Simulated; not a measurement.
## SiO2: single-point calculation

- system: SiO2 (C2, 9 atoms in the cell)
- method: DFT PBEsol, scalar-relativistic, plane waves, PAW, no spin polarisation

The structure derives from an entry of the Crystallography Open Database. Figures and captions count atoms from 1; the log counts them from 0 in places.

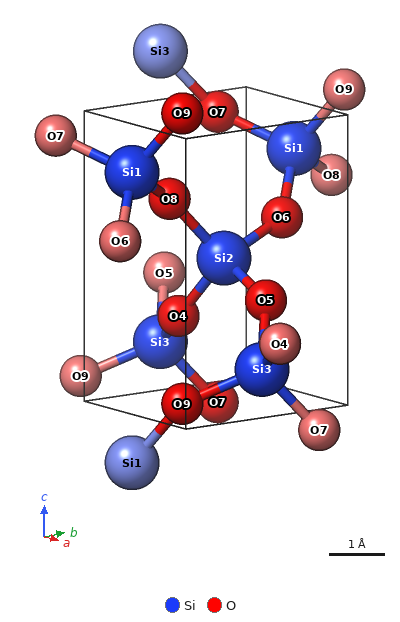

**Figure 1.** The input geometry (ball-and-stick view of the reduced cell, seen slightly off an axis; neighbours outside the cell are drawn fainter; atoms are numbered from 1 in the order of the input). An atom can appear more than once, as a periodic image.

Summary:

```csv
quantity,value
outcome,converged
space group (tolerance 0.01 Å),C2 (5)
electrons treated,48
free energy,−5239.8095 eV
Fermi energy,5.369 eV
gap on the k-point mesh,5.89 eV
pressure,4.06 GPa
largest force (length of the vector),0.327 eV/Å
hardware,"4 threads of Intel Xeon (Granite Rapids), 32 GiB of memory available, shared host"
wall time,1.2 s (CPU time 4.1 s)
peak memory,0.44 GiB
```

Input file:
```yaml
crystal:
  lattice:
    - [4.2573816869, -2.4585013378, 0.0]
    - [4.2573816869, 2.4585013378, 0.0]
    - [0.0, 0.0, 5.407]
  atoms:
    - { symbol: Si, position: [0.4701, 0.0, 0.1667] }
    - { symbol: Si, position: [0.52995, 0.47005, 0.5] }
    - { symbol: Si, position: [0.0, 0.5299, 0.8333] }
    - { symbol: O, position: [0.2671, 0.5861, 0.7147] }
    - { symbol: O, position: [0.8536, 0.4137, 0.6193] }
    - { symbol: O, position: [0.5863, 0.1464, 0.3807] }
    - { symbol: O, position: [0.146, 0.2679, 0.0493] }
    - { symbol: O, position: [0.4139, 0.7329, 0.2853] }
    - { symbol: O, position: [0.7321, 0.854, 0.9507] }
basis:
  ecutwfc: 420
kpoints:
  mp_grid: { grid: [4, 4, 4] }
hamiltonian:
  xc: pbesol
scf:
  occupations: { method: gaussian, width: 0.1 }
output:
  forces: true
  stress: true
  eigenvalues: true
```

Run as:
```bash
dft run input.yaml --threads 4 --pin off --max-ram 10240MiB --backend cpu --events-out ev --progress --plain --runs-dir out
```

The program's output:
```
Engine: dft, x86_64-unknown-linux-gnu
Pseudopotentials: kind: paw
Pseudopotential: Si, paw, valence charge 4, recommended cutoff 420 eV (normal), Si.paw
Pseudopotential: O, paw, valence charge 6, recommended cutoff 420 eV (normal), O.paw
Functional definition: PBEsol
  exchange = pbesol_x
  correlation = pbesol_c
Crystal: 9 atoms, lattice volume = 113.188 Å³
Basis set: ecut = 420 eV, 2209 PW (Γ), exchange–correlation on 72×72×80 points (8 copies of the dense FFT grid, shifted against one another)
Bands: 33, of which v1, the nominal top of the filled ones, is band 24 counted from 1 (23 counted from 0)
Symmetry: 2 space group operations
Space group: C2 (ITA 5), of the structure as read, at distance tolerance 4.8e-5 Å
k-points: 24 of 64 (time reversal used)
Non-local potential: Si, projectors of the file, l = 0: 2, l = 1: 2, l = 2: 2
Non-local potential: O, projectors of the file, l = 0: 2, l = 1: 2, l = 2: 1
PAW form: soft (Blöchl's): semilocal exchange-correlation on the pseudo side does not see the compensation charge
PAW frozen core: Si, regenerated for the run's functional, and the local potential with it (the file was generated under x = pbe(κ = 0.804, μ = 0.2195149727645171), c = pbe(β = 0.06672455060314922))
PAW frozen core: O, regenerated for the run's functional, and the local potential with it (the file was generated under x = pbe(κ = 0.804, μ = 0.2195149727645171), c = pbe(β = 0.06672455060314922))
PAW one-centre angular grid: Si, 110 points (default); XC on 64 Gauss nodes
PAW one-centre angular grid: O, 110 points (default); XC on 64 Gauss nodes
Initial density: superposition of atomic densities (neutral atoms: chi_scale 0, normalization atom), corrected by the library's trained network
Initial wavefunctions: pseudopotential atomic-orbital guess
Functional: x = pbesol(κ = 0.804, μ = 0.12345679012345678), c = pbesol(β = 0.046)
SCF iter   1: F=—  HF=-5239.845347 eV  |F-HF|=—  |Δ(HF+E_count)|=         —  Δρ=1.23e-2  dr2=1.29e-1  ethr=1.77e-3  ⟨swp⟩=6.8  Hψ=4421  notcnv=0  defer=3
preconditioner: auto → Resta (q_TF=auto, 2.365 Å⁻¹)  ε∞=3.1  [insulator: Δε(μ)=5.780 eV  Ē_g=16.803 eV  σ=0.100 eV  W_gap=1.00  n_scr=22 (ndim 8)  ℏωp=24.2 eV  f_vac=0.113  D(μ)=0.00/eV (n_scr^D=0)  ε∞_Penn≈3.1]
SCF iter   2: F=—  HF=-5239.808882 eV  |F-HF|=—  |Δ(HF+E_count)|=   3.65e-2  Δρ=1.69e-3  dr2=1.19e-3  ethr=2.69e-4  ⟨swp⟩=2.0  Hψ=1533  notcnv=0  defer=60
SCF iter   3: F=—  HF=-5239.809237 eV  |F-HF|=—  |Δ(HF+E_count)|=   3.55e-4  Δρ=7.81e-4  dr2=4.37e-4  ethr=2.49e-6  ⟨swp⟩=3.0  Hψ=1423  notcnv=0  defer=36
automatic band count: iteration 3 solves 32 bands in place of 33: the levels show a gap, and the empty bands left out lie too high to hold charge; the band table lists the bands solved (type scf.n_extra_bands for more)
SCF iter   4: F=—  HF=-5239.809480 eV  |F-HF|=—  |Δ(HF+E_count)|=   2.43e-4  Δρ=1.50e-4  dr2=2.61e-5  ethr=9.11e-7  ⟨swp⟩=2.9  Hψ=1187  notcnv=0  defer=36
SCF iter   5: F=—  HF=-5239.809502 eV  |F-HF|=—  |Δ(HF+E_count)|=   2.20e-5  Δρ=2.35e-5  dr2=9.22e-7  ethr=5.45e-8  ⟨swp⟩=2.8  Hψ=1452  notcnv=0  defer=36
SCF iter   6: F=—  HF=-5239.809504 eV  |F-HF|=—  |Δ(HF+E_count)|=   2.20e-6  Δρ=1.56e-5  dr2=2.00e-7  ethr=2.08e-10  ⟨swp⟩=10.6  Hψ=4058  notcnv=0
SCF iter   7: F=-5239.809504 eV  HF=-5239.809504 eV  |F-HF|=1.70e-8  |Δ(HF+E_count)|=   2.42e-9  Δρ=3.98e-6  dr2=1.29e-8  ethr=2.08e-10  ⟨swp⟩=5.2  Hψ=2890  notcnv=0
SCF 1 converged in 7 iterations: F = -5239.809504 eV  dr2 = 1.29e-8
  greatest PAW one-centre occupation: 0.862 electrons in one spin orbital (limit 2), on the O atom at site 7 (counted from 0), in its partial waves of l = 0
```

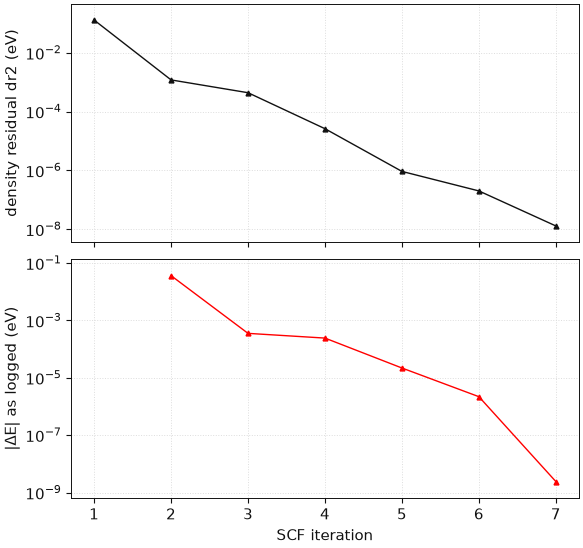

**Figure 2.** Convergence of the self-consistent field: density residual dr2 and size of the energy change against the SCF iteration. The residual falls at every step.

```
SCF converged after 7 iterations
Free energy (F): -5239.809504 eV
Harris-Foulkes:  -5239.809504 eV  (|F-HF|=1.70e-8)
Internal energy: -5239.809504 eV  (E = F + TS)
E sigma→0 (E₀):  -5239.809504 eV
Fermi energy:    5.369069 eV
--- Per-component energies (eV) ---
  E_band       = -209.700452
  E_kinetic    = 1206.420137
  E_local      = -2950.482422  (includes V_loc(G=0)·N_el)
  E_nonlocal   = 364.168415
  E_hartree    = 1053.836422
  E_xc         = -605.576288
  E_vxc        = -707.173967  (∫ρ·V_xc dr)
  E_paw        = -2418.378366  (= ΣΔE_a)
  E_vpaw       = -230.319818  (= ΣTr[D̂ρ^β])
  E_aug_tail   = 0.015619  (compensation charges beyond the density's cutoff)
  E_ewald      = -1890.119432
  E_core_change = 0.306409  (= ΣΔE_core)
  E_smearing   = -0.000000  (= −TS)
  E_closure    = -0.000000  (closes the sum)
  Σ components = -5239.809504   (vs F -5239.809504, Δ=0.00e0)
--- Forces (eV/Å), atoms counted from 1 ---
  atom   1  Si     0.11591349    -0.08618848    -0.13947047
  atom   2  Si     0.00000000     0.08142953    -0.00000000
  atom   3  Si    -0.11591349    -0.08618848     0.13947047
  atom   4  O      0.32581503     0.02414309    -0.00222261
  atom   5  O     -0.03690084    -0.25258462    -0.14252935
  atom   6  O      0.03690084    -0.25258462     0.14252935
  atom   7  O     -0.17195323     0.27390824    -0.05125183
  atom   8  O     -0.32581503     0.02414309     0.00222261
  atom   9  O      0.17195323     0.27390824     0.05125183
  max |Σ_I F_I| component: 1.40e-5 eV/Å
--- Stress (GPa, compression-positive) ---
        4.433281       0.000000       0.225124
        0.000000       4.007596      -0.000000
        0.225134      -0.000000       3.727787
  P = ⅓ Tr σ = 4.0562 GPa (40.562 kbar)
--- Band table (eV; the first three rows and the last of 24) ---
  k-point 0: bands = ["-16.9240", "-15.3843", "-15.3550", "-14.7203", "-14.6905", "-14.6688", "-5.8250", "-5.7935", "-2.9870", "-2.9630", "-2.8051", "-2.7962", "-0.5404", "-0.5241", "-0.2872", "-0.0304", "0.9481", "0.9532", "0.9718", "1.4292", "1.4433", "1.7474", "2.1123", "2.1245", "8.3138", "11.5869", "11.6044", "12.0845", "12.1041", "13.3561", "13.9816", "14.5699"]
  k-point 1: bands = ["-16.8006", "-15.9375", "-14.9046", "-14.7188", "-14.6982", "-14.6599", "-6.6116", "-4.7695", "-3.2162", "-3.0921", "-3.0348", "-2.4148", "-0.6065", "-0.2905", "-0.2021", "0.1659", "0.6571", "0.8379", "0.9250", "0.9431", "1.3567", "1.9018", "2.2171", "2.3460", "8.9167", "11.4679", "11.5301", "11.5566", "12.5497", "13.1178", "13.6048", "14.4878"]
  k-point 2: bands = ["-16.4583", "-16.4432", "-14.7202", "-14.7168", "-14.7038", "-14.6535", "-6.9159", "-3.8280", "-3.8000", "-3.1774", "-3.1636", "-2.2057", "-0.3079", "-0.3017", "-0.2158", "0.4114", "0.4187", "0.6027", "0.6071", "0.8962", "1.2217", "2.2255", "2.2269", "2.3565", "10.2743", "10.2762", "11.3229", "12.0408", "12.0531", "12.9884", "13.9753", "14.0188"]
  k-point 23: bands = ["-16.3479", "-15.9144", "-15.4651", "-14.8099", "-14.7238", "-14.6875", "-5.7863", "-4.8421", "-3.9630", "-2.8720", "-2.6104", "-2.4884", "-0.8054", "-0.7766", "-0.0045", "0.3218", "0.3334", "0.8676", "1.1549", "1.2784", "1.5467", "1.5918", "1.8401", "2.2624", "11.2616", "11.7334", "11.9561", "12.1140", "12.5485", "12.7867", "13.0324", "13.4678"]
```

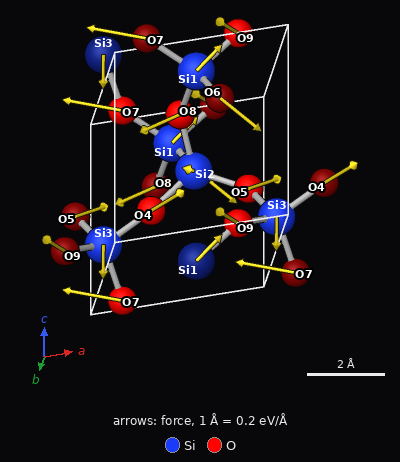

**Figure 3.** Forces on the atoms as yellow arrows (ball-and-stick view of the reduced cell, seen at an oblique angle; neighbours outside the cell are drawn fainter; atoms are numbered from 1 in the order of the input). The largest act on O4, O7, O8, O9 (0.33 eV/Å); O5, O6 (0.29 eV/Å); Si1, Si3 (0.20 eV/Å). The geometry is not a stationary point of this energy.

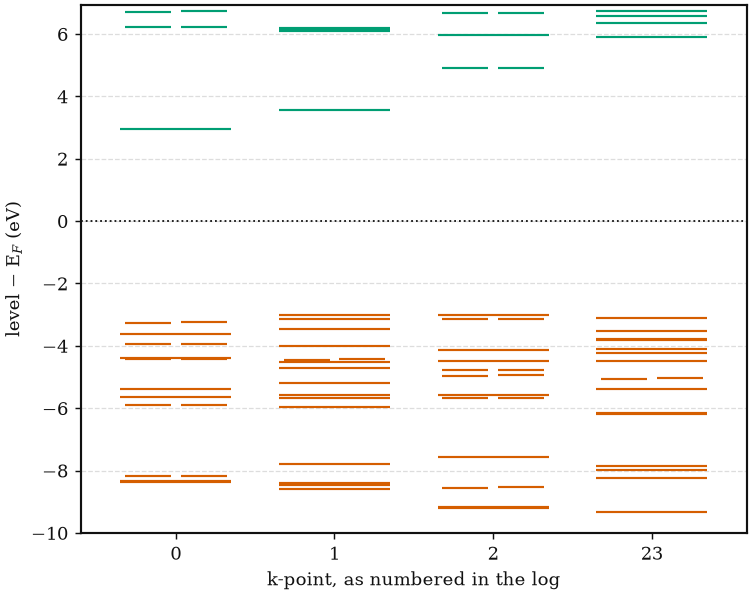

**Figure 4.** Kohn–Sham levels near the Fermi level (dotted) at the few k-points that the log prints; levels within 0.02 eV of each other stand side by side. Among these points the highest filled and lowest empty levels are 5.96 eV apart; the gap on the full mesh, 5.89 eV, has an edge at a point that isn't printed.
